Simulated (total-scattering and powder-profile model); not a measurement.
# Reading crystallite size from peak widths: Cs₃Bi₂Cl₉

Cs₃Bi₂Cl₉, trigonal, space group P321 (No. 150); a = 7.689 Å and c = 9.500 Å (computed by DFT). The lines were simulated for Cu Kα₁ radiation with everything equal but the crystallites: large ones, ones of 100 nm and 30 nm, and ones with a microstrain of 0.4 %. The left panel shows the shape that the simulation gives one line, without its neighbours; the right one shows the widths of all lines.

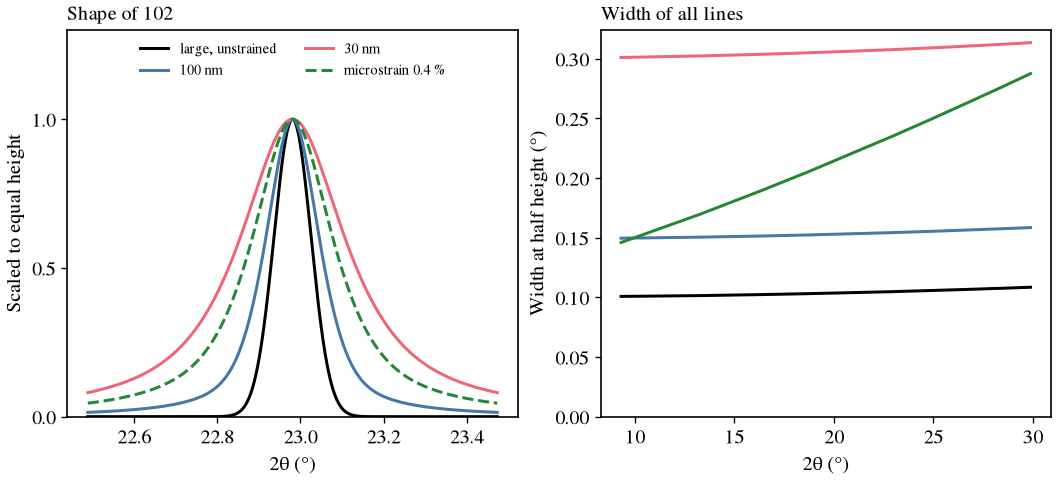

(102) at 23.0° is 0.105° wide for large, unstrained crystallites, which is the instrument's share, and 0.308° for crystallites of 30 nm. Scherrer's formula D = 0.9λ/(β cos θ), with the difference of 0.203° as β, gives 40 nm against the 30 nm put in; the two widths don't simply add, since the instrument's part is Gaussian and that of the size Lorentzian. Microstrain, a spread of the lattice constants, broadens lines by 4ε tan θ and so acts most at high angles (0.146° to 0.288° wide over this range at 0.4 %), while the size broadens them by 1/cos θ, nearly evenly at low angles. That difference tells the two apart. The run says nothing on whether this crystal structure is the stable one.
